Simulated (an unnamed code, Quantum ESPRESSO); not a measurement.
# CaIn (Pm-3m): faulty phonon inputs

What do faulty inputs do to a phonon run on CaIn (Pm-3m)?

Method: DFT PBEsol, scalar-relativistic, plane waves, PseudoDojo norm-conserving pseudopotentials, in Quantum ESPRESSO 7.5.

**1. Set-up**

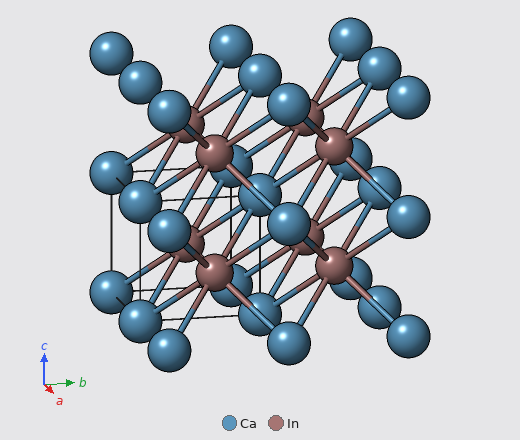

The starting structure, seen slightly off an axis (calcium blue, indium brown). 2×2×2 cells are drawn. Some periodic images of atoms are drawn too.

**2. Ground state**

Perturbation theory inherits every error of the wavefunctions, so the threshold is set near the limit of the arithmetic. Occupations are smeared.

scf.in reads:

```
&CONTROL
  calculation = 'scf'
  prefix      = 'x'
  outdir      = './tmp'
  pseudo_dir  = './pseudo'
  tprnfor     = .true.
  tstress     = .true.
/
&SYSTEM
  ibrav       = 1
  celldm(1)   = 7.17190041
  nat         = 2
  ntyp        = 2
  ecutwfc     = 70.0
  occupations = 'smearing'
  smearing    = 'mv'
  degauss     = 0.02
/
&ELECTRONS
  conv_thr         = 1.0d-12
  mixing_beta      = 0.7
  electron_maxstep = 100
/
ATOMIC_SPECIES
 Ca     40.0780  Ca.upf
 In    114.8180  In.upf
ATOMIC_POSITIONS crystal
 Ca     0.000000000   0.000000000   0.000000000
 In     0.500000000   0.500000000   0.500000000
K_POINTS automatic
 8 8 8 0 0 0
```

Started as:

```sh
OMP_NUM_THREADS=1 mpirun -n 4 pw.x -nk 4 -in scf.in > scf.out
```

Output:

```text
[banners, grids, parts of the stress and lines that vanish by symmetry left out]
Program PWSCF v.7.5
     bravais-lattice index     =            1
     lattice parameter (alat)  =       7.1719  a.u.
[...]
kinetic-energy cutoff     =      70.0000  Ry
     charge density cutoff     =     280.0000  Ry
     scf convergence threshold =      1.0E-12
[...]
Exchange-correlation= PBESOL
                           (   1   4  10   8   0   0   0)
[...]
48 Sym. Ops., with inversion, found
[...]
number of k points=    35  Marzari-Vanderbilt smearing, width (Ry)=  0.0200
[...]
End of self-consistent calculation
[...]
the Fermi energy is     9.0044 ev
!    total energy              =    -209.95528324 Ry
[...]
convergence has been achieved in  11 iterations
[...]
atom    1 type  1   force =     0.00000000    0.00000000    0.00000000
     atom    2 type  2   force =     0.00000000    0.00000000    0.00000000
     Total force =     0.000000     Total SCF correction =     0.000000
[...]
total   stress  (Ry/bohr**3)                   (kbar)     P=       -0.06
[...]
XML data file, charge density, pseudopotentials, collected wavefunctions

   JOB DONE.
```

Wall time 11 s (4 MPI ranks of Arm Neoverse V1, shared host); 43 s of CPU time.

Numbers from this step:

| Item | Value |
| --- | --- |
| volume per atom | 27.33 Å³ |
| pressure | -0.006000 GPa |
| gap on the k-mesh | 0 eV |

The cell stands at -0.0060 GPa, close enough for phonons.

**3. Zone-centre response**

At q = 0 one unit cell holds all displacements; symmetry groups them into irreducible representations that are solved one by one. With smeared occupations no response to a homogeneous field can be asked.

ph.in reads:

```
phonons
&INPUTPH
  prefix       = 'x'
  outdir       = './tmp'
  fildyn       = 'g.dyn'
  tr2_ph       = 1.0d-18
  alpha_mix(1) = 0.4
  nmix_ph      = 8
/
0.000000000 0.000000000 0.000000000
```

Started as:

```sh
OMP_NUM_THREADS=1 mpirun -n 4 ph.x -nk 4 -in ph.in > ph.out
```

Output:

```text
[banners, grids, parts of the stress and lines that vanish by symmetry left out]
[banner, memory and clock lines left out]
Program PHONON v.7.5

     ./tmp/x.save/

     IMPORTANT: XC functional enforced from input :
     Exchange-correlation= PBESOL
                           (   1   4  10   8   0   0   0)
     Any further DFT definition will be discarded
     Please, verify this is what you really want

     G-vector sticks info

     Reading collected, re-writing distributed wavefunctions in ./tmp/

     Number and degeneracy of irreps per q-point
       N         xq(1)         xq(2)         xq(3)   N irreps
       1   0.000000000   0.000000000   0.000000000       2
        3   3

     Calculation of q =    0.0000000   0.0000000   0.0000000

     phonons

     bravais-lattice index     =            1
     lattice parameter (alat)  =       7.1719  a.u.
     unit-cell volume          =     368.8950 (a.u.)^3
     number of atoms/cell      =            2
     number of atomic types    =            2
     kinetic-energy cut-off    =      70.0000  Ry
     charge density cut-off    =     280.0000  Ry
     convergence threshold     =      1.0E-18
     beta                      =       0.4000
     number of iterations used =            8
     Exchange-correlation= PBESOL
                           (   1   4  10   8   0   0   0)

     celldm(1)=    7.17190  celldm(2)=    0.00000  celldm(3)=    0.00000
     celldm(4)=    0.00000  celldm(5)=    0.00000  celldm(6)=    0.00000

     crystal axes: (cart. coord. in units of alat)
               a(1) = (  1.0000  0.0000  0.0000 )
               a(2) = (  0.0000  1.0000  0.0000 )
               a(3) = (  0.0000  0.0000  1.0000 )

     reciprocal axes: (cart. coord. in units 2 pi/alat)
               b(1) = (  1.0000  0.0000  0.0000 )
               b(2) = (  0.0000  1.0000  0.0000 )
               b(3) = (  0.0000  0.0000  1.0000 )

     Atoms inside the unit cell:

     Cartesian axes

     site n.  atom      mass           positions (alat units)
        1  Ca     40.0780   tau(    1) = (    0.00000    0.00000    0.00000  )
        2  In    114.8180   tau(    2) = (    0.50000    0.50000    0.50000  )

     Computing dynamical matrix for
                    q = (   0.0000000   0.0000000   0.0000000 )

     49 Sym.Ops. (with q -> -q+G )

     G cutoff =  364.8101  (  29039 G-vectors)     FFT grid: ( 40, 40, 40)

     number of k points=    35  Marzari-Vanderbilt smearing, width (Ry)=  0.0200
                       cart. coord. in units 2pi/alat
        k(    1) = (   0.0000000   0.0000000   0.0000000), wk =   0.0039062
        k(    2) = (   0.0000000   0.0000000   0.1250000), wk =   0.0234375
        k(    3) = (   0.0000000   0.0000000   0.2500000), wk =   0.0234375
        [... further k-points left out ...]

     PseudoPot. # 1 for Ca read from file:
     ./pseudo/Ca.upf
     Pseudo is Norm-conserving + core correction, Zval = 10.0
     Using radial grid of 1746 points,  6 beta functions with:
                l(1) =   0
                l(2) =   0
                l(3) =   1
                l(4) =   1
                l(5) =   2
                l(6) =   2

     PseudoPot. # 2 for In read from file:
     ./pseudo/In.upf
     Pseudo is Norm-conserving + core correction, Zval = 13.0
     Using radial grid of 1940 points,  6 beta functions with:
                l(1) =   0
                l(2) =   0
                l(3) =   1
                l(4) =   1
                l(5) =   2
                l(6) =   2

     Mode symmetry, O_h (m-3m)  point group:

     Atomic displacements:
     There are    2 irreducible representations

     Representation     1      3 modes -  To be done

     Representation     2      3 modes -  To be done

     Alpha used in Ewald sum =   2.7000

     Representation #   1 modes #   1   2   3

     Self-consistent Calculation
      thresh= 1.000E-02 alpha_mix =  0.400 |ddv_scf|^2 =  3.269E-06
      thresh= 1.808E-04 alpha_mix =  0.400 |ddv_scf|^2 =  1.177E-08
      thresh= 1.085E-05 alpha_mix =  0.400 |ddv_scf|^2 =  2.216E-09
      thresh= 4.707E-06 alpha_mix =  0.400 |ddv_scf|^2 =  1.817E-10
      thresh= 1.348E-06 alpha_mix =  0.400 |ddv_scf|^2 =  4.756E-12
      thresh= 2.181E-07 alpha_mix =  0.400 |ddv_scf|^2 =  1.280E-13
      thresh= 3.577E-08 alpha_mix =  0.400 |ddv_scf|^2 =  1.529E-14
      thresh= 1.237E-08 alpha_mix =  0.400 |ddv_scf|^2 =  2.602E-16
      thresh= 1.613E-09 alpha_mix =  0.400 |ddv_scf|^2 =  6.466E-19

     End of self-consistent calculation

     Convergence has been achieved

     Representation #   2 modes #   4   5   6

     Self-consistent Calculation
      thresh= 1.000E-02 alpha_mix =  0.400 |ddv_scf|^2 =  1.312E-06
      thresh= 1.145E-04 alpha_mix =  0.400 |ddv_scf|^2 =  3.838E-08
      thresh= 1.959E-05 alpha_mix =  0.400 |ddv_scf|^2 =  2.301E-09
      thresh= 4.796E-06 alpha_mix =  0.400 |ddv_scf|^2 =  2.766E-10
      thresh= 1.663E-06 alpha_mix =  0.400 |ddv_scf|^2 =  4.122E-12
      thresh= 2.030E-07 alpha_mix =  0.400 |ddv_scf|^2 =  6.443E-14
      thresh= 2.538E-08 alpha_mix =  0.400 |ddv_scf|^2 =  1.106E-14
      thresh= 1.051E-08 alpha_mix =  0.400 |ddv_scf|^2 =  8.199E-17
      thresh= 9.055E-10 alpha_mix =  0.400 |ddv_scf|^2 =  4.781E-19

     End of self-consistent calculation

     Convergence has been achieved

     Number of q in the star =    1
     List of q in the star:
          1   0.000000000   0.000000000   0.000000000

     Diagonalizing the dynamical matrix

     q = (    0.000000000   0.000000000   0.000000000 )

 **************************************************************************
     freq (    1) =      -0.453136 [THz] =     -15.114995 [cm-1]
     freq (    2) =      -0.453136 [THz] =     -15.114995 [cm-1]
     freq (    3) =      -0.453136 [THz] =     -15.114995 [cm-1]
     freq (    4) =       4.677782 [THz] =     156.034021 [cm-1]
     freq (    5) =       4.677782 [THz] =     156.034021 [cm-1]
     freq (    6) =       4.677782 [THz] =     156.034021 [cm-1]
 **************************************************************************

     Mode symmetry, O_h (m-3m)  point group:

     freq (   1-   3) =        -15.1  [cm-1]   --> T_1u G_15  G_4- I
     freq (   4-   6) =        156.0  [cm-1]   --> T_1u G_15  G_4- I
```

The job ended after 2.1 min (4 MPI ranks).

Numbers from this step:

```
largest acoustic frequency at the zone centre before the sum rule : -15.11 cm⁻¹
highest optical zone-centre mode (no LO-TO term)                  : 156.0 cm⁻¹
lowest optical zone-centre mode                                   : 156.0 cm⁻¹
```

The acoustic modes at Γ come out as far as 15.1 cm⁻¹ from zero, where they should vanish, a sizeable error of basis and grid or of the response kernel of this functional.

**4. Self-consistent run for the response: a smearing far too narrow for the mesh**

scf.in, as its differences from that of step 2:

```diff
@@ -16,8 +16,8 @@
   smearing    = 'mv'
-  degauss     = 0.02
+  degauss     = 5.0d-04
 /
 &ELECTRONS
-  conv_thr         = 1.0d-12
+  conv_thr         = 1.0d-10
   mixing_beta      = 0.7
-  electron_maxstep = 100
+  electron_maxstep = 60
 /
```

Started as:

```sh
OMP_NUM_THREADS=1 mpirun -n 4 pw.x -nk 4 -in scf.in > scf.out
```

Output:

```text
[banners, grids, parts of the stress and lines that vanish by symmetry left out]
[banner, memory and clock lines left out]
Program PWSCF v.7.5

[...]
kinetic-energy cutoff     =      70.0000  Ry
     charge density cutoff     =     280.0000  Ry
     scf convergence threshold =      1.0E-10
[...]
Exchange-correlation= PBESOL
                           (   1   4  10   8   0   0   0)
[...]
48 Sym. Ops., with inversion, found
[...]
number of k points=    35  Marzari-Vanderbilt smearing, width (Ry)=  0.0005
[...]
End of self-consistent calculation
[...]
the Fermi energy is     8.9944 ev
!    total energy              =    -209.95486975 Ry
[...]
convergence has been achieved in   9 iterations
[...]
atom    1 type  1   force =     0.00000000    0.00000000    0.00000000
     atom    2 type  2   force =     0.00000000    0.00000000    0.00000000
     Total force =     0.000000     Total SCF correction =     0.000000
[...]
total   stress  (Ry/bohr**3)                   (kbar)     P=       -0.77
[...]
XML data file, charge density, pseudopotentials, collected wavefunctions
```

It took 9.3 s on 4 MPI ranks.

The program raised no error, yet the settings are not those of a careful run.

The fault: a smearing far too narrow for the mesh; the pressure is -0.077 GPa against -0.006000 GPa in the sound run.

With so few points the Fermi surface is sampled by chance; width and mesh have to be chosen together.

**5. Zone-centre response: a smearing far too narrow for the mesh**

The response is run on the faulty ground state of the step before.

It starts from a fresh copy of the ground state of step 4.

ph.in reads:

```
phonons
&INPUTPH
  prefix       = 'x'
  outdir       = './tmp'
  fildyn       = 'b.dyn'
  tr2_ph       = 1.0d-18
  alpha_mix(1) = 0.4
  nmix_ph      = 8
  niter_ph     = 50
/
0.000000000 0.000000000 0.000000000
```

Started as:

```sh
OMP_NUM_THREADS=1 mpirun -n 4 ph.x -nk 4 -in ph.in > ph.out
```

Output:

```text
[banners, grids, parts of the stress and lines that vanish by symmetry left out]
[banner, memory and clock lines left out]
Program PHONON v.7.5

     ./tmp/x.save/

     IMPORTANT: XC functional enforced from input :
     Exchange-correlation= PBESOL
                           (   1   4  10   8   0   0   0)
     Any further DFT definition will be discarded
     Please, verify this is what you really want

     G-vector sticks info

     Reading collected, re-writing distributed wavefunctions in ./tmp/

     Number and degeneracy of irreps per q-point
       N         xq(1)         xq(2)         xq(3)   N irreps
       1   0.000000000   0.000000000   0.000000000       2
        3   3

     Calculation of q =    0.0000000   0.0000000   0.0000000

     phonons

     bravais-lattice index     =            1
     lattice parameter (alat)  =       7.1719  a.u.
     unit-cell volume          =     368.8950 (a.u.)^3
     number of atoms/cell      =            2
     number of atomic types    =            2
     kinetic-energy cut-off    =      70.0000  Ry
     charge density cut-off    =     280.0000  Ry
     convergence threshold     =      1.0E-18
     beta                      =       0.4000
     number of iterations used =            8
     Exchange-correlation= PBESOL
                           (   1   4  10   8   0   0   0)

     celldm(1)=    7.17190  celldm(2)=    0.00000  celldm(3)=    0.00000
     celldm(4)=    0.00000  celldm(5)=    0.00000  celldm(6)=    0.00000

     crystal axes: (cart. coord. in units of alat)
               a(1) = (  1.0000  0.0000  0.0000 )
               a(2) = (  0.0000  1.0000  0.0000 )
               a(3) = (  0.0000  0.0000  1.0000 )

     reciprocal axes: (cart. coord. in units 2 pi/alat)
               b(1) = (  1.0000  0.0000  0.0000 )
               b(2) = (  0.0000  1.0000  0.0000 )
               b(3) = (  0.0000  0.0000  1.0000 )

     Atoms inside the unit cell:

     Cartesian axes

     site n.  atom      mass           positions (alat units)
        1  Ca     40.0780   tau(    1) = (    0.00000    0.00000    0.00000  )
        2  In    114.8180   tau(    2) = (    0.50000    0.50000    0.50000  )

     Computing dynamical matrix for
                    q = (   0.0000000   0.0000000   0.0000000 )

     49 Sym.Ops. (with q -> -q+G )

     G cutoff =  364.8101  (  29039 G-vectors)     FFT grid: ( 40, 40, 40)

     number of k points=    35  Marzari-Vanderbilt smearing, width (Ry)=  0.0005
                       cart. coord. in units 2pi/alat
        k(    1) = (   0.0000000   0.0000000   0.0000000), wk =   0.0039062
        k(    2) = (   0.0000000   0.0000000   0.1250000), wk =   0.0234375
        k(    3) = (   0.0000000   0.0000000   0.2500000), wk =   0.0234375
        [... further k-points left out ...]

     PseudoPot. # 1 for Ca read from file:
     ./pseudo/Ca.upf
     Pseudo is Norm-conserving + core correction, Zval = 10.0
     Using radial grid of 1746 points,  6 beta functions with:
                l(1) =   0
                l(2) =   0
                l(3) =   1
                l(4) =   1
                l(5) =   2
                l(6) =   2

     PseudoPot. # 2 for In read from file:
     ./pseudo/In.upf
     Pseudo is Norm-conserving + core correction, Zval = 13.0
     Using radial grid of 1940 points,  6 beta functions with:
                l(1) =   0
                l(2) =   0
                l(3) =   1
                l(4) =   1
                l(5) =   2
                l(6) =   2

     Mode symmetry, O_h (m-3m)  point group:

     Atomic displacements:
     There are    2 irreducible representations

     Representation     1      3 modes -  To be done

     Representation     2      3 modes -  To be done

     Alpha used in Ewald sum =   2.7000

     Representation #   1 modes #   1   2   3

     Self-consistent Calculation
      thresh= 1.000E-02 alpha_mix =  0.400 |ddv_scf|^2 =  3.272E-06
      thresh= 1.809E-04 alpha_mix =  0.400 |ddv_scf|^2 =  1.172E-08
      thresh= 1.083E-05 alpha_mix =  0.400 |ddv_scf|^2 =  2.215E-09
      thresh= 4.707E-06 alpha_mix =  0.400 |ddv_scf|^2 =  1.814E-10
      thresh= 1.347E-06 alpha_mix =  0.400 |ddv_scf|^2 =  4.756E-12
      thresh= 2.181E-07 alpha_mix =  0.400 |ddv_scf|^2 =  1.283E-13
      thresh= 3.581E-08 alpha_mix =  0.400 |ddv_scf|^2 =  1.519E-14
      thresh= 1.233E-08 alpha_mix =  0.400 |ddv_scf|^2 =  2.609E-16
      thresh= 1.615E-09 alpha_mix =  0.400 |ddv_scf|^2 =  6.486E-19

     End of self-consistent calculation

     Convergence has been achieved

     Representation #   2 modes #   4   5   6

     Self-consistent Calculation
      thresh= 1.000E-02 alpha_mix =  0.400 |ddv_scf|^2 =  1.311E-06
      thresh= 1.145E-04 alpha_mix =  0.400 |ddv_scf|^2 =  3.847E-08
      thresh= 1.961E-05 alpha_mix =  0.400 |ddv_scf|^2 =  2.299E-09
      thresh= 4.795E-06 alpha_mix =  0.400 |ddv_scf|^2 =  2.771E-10
      thresh= 1.665E-06 alpha_mix =  0.400 |ddv_scf|^2 =  4.111E-12
      thresh= 2.027E-07 alpha_mix =  0.400 |ddv_scf|^2 =  6.437E-14
      thresh= 2.537E-08 alpha_mix =  0.400 |ddv_scf|^2 =  1.105E-14
      thresh= 1.051E-08 alpha_mix =  0.400 |ddv_scf|^2 =  8.216E-17
      thresh= 9.064E-10 alpha_mix =  0.400 |ddv_scf|^2 =  4.783E-19

     End of self-consistent calculation

     Convergence has been achieved

     Number of q in the star =    1
     List of q in the star:
          1   0.000000000   0.000000000   0.000000000

     Diagonalizing the dynamical matrix

     q = (    0.000000000   0.000000000   0.000000000 )

 **************************************************************************
     freq (    1) =      -0.438871 [THz] =     -14.639156 [cm-1]
     freq (    2) =      -0.438871 [THz] =     -14.639156 [cm-1]
     freq (    3) =      -0.438871 [THz] =     -14.639156 [cm-1]
     freq (    4) =       4.668129 [THz] =     155.712011 [cm-1]
     freq (    5) =       4.668129 [THz] =     155.712011 [cm-1]
     freq (    6) =       4.668129 [THz] =     155.712011 [cm-1]
 **************************************************************************

     Mode symmetry, O_h (m-3m)  point group:

     freq (   1-   3) =        -14.6  [cm-1]   --> T_1u G_15  G_4- I
     freq (   4-   6) =        155.7  [cm-1]   --> T_1u G_15  G_4- I
```

The job ended after 2.1 min (4 MPI ranks; 8.2 min of CPU time).

The run ended normally, but on settings that are not sound.

The fault: a smearing far too narrow for the mesh; here no optical mode moves by more than 0.4 cm⁻¹.

**6. What came out**

```
A smearing far too narrow for the mesh (pw.x) : ran to the end; the pressure is -0.077 GPa against -0.006000 GPa in the sound run
A smearing far too narrow for the mesh (ph.x) : ran to the end; here no optical mode moves by more than 0.4 cm⁻¹
```

For this crystal a smearing far too narrow for the mesh did no harm to the frequencies.

[Host names and launcher messages were left out of these logs when they were recorded.]

[Logs are printed without paths, hosts, clocks, repeated set-up lines and the standing remarks that a program may print on its own settings, such as how far it seeks lower states.]

[Hosts, paths, dates, database ids (printed as entryN), source tags and the programs' standing remarks are cut or masked in the printed files.]
